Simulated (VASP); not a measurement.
# Atoms in PdTe

PdTe (space group P6₃/mmc, No. 194); a = 4.158 Å and c = 5.621 Å. The picture shows the structure after relaxing cell and atoms with PBEsol in VASP.

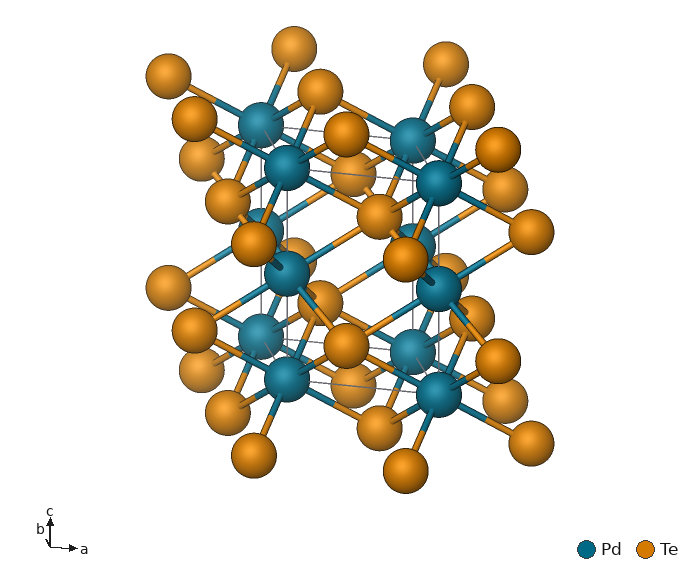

The frame is the conventional cell. Atoms beyond the cell are drawn where they complete the neighbours of those inside.

Around each Pd lie six Te, at the corners of a distorted octahedron, 2.78 Å away. The PdTe₆ octahedra share faces, edges and corners with one another. Each Te is bound to six Pd. The bonds link all atoms into one three-dimensional net.

With 2 formula units in a cell of 84.2 Å³ the density is 9.23 g/cm³.

Run time: 3.3 min on 4 MPI ranks of AMD EPYC 7R43 (Zen 3), shared host (VASP, cell relaxation, PBEsol, spin-orbit, TePd, 4 atoms, k-mesh 8×8×6, cutoff 450 eV).
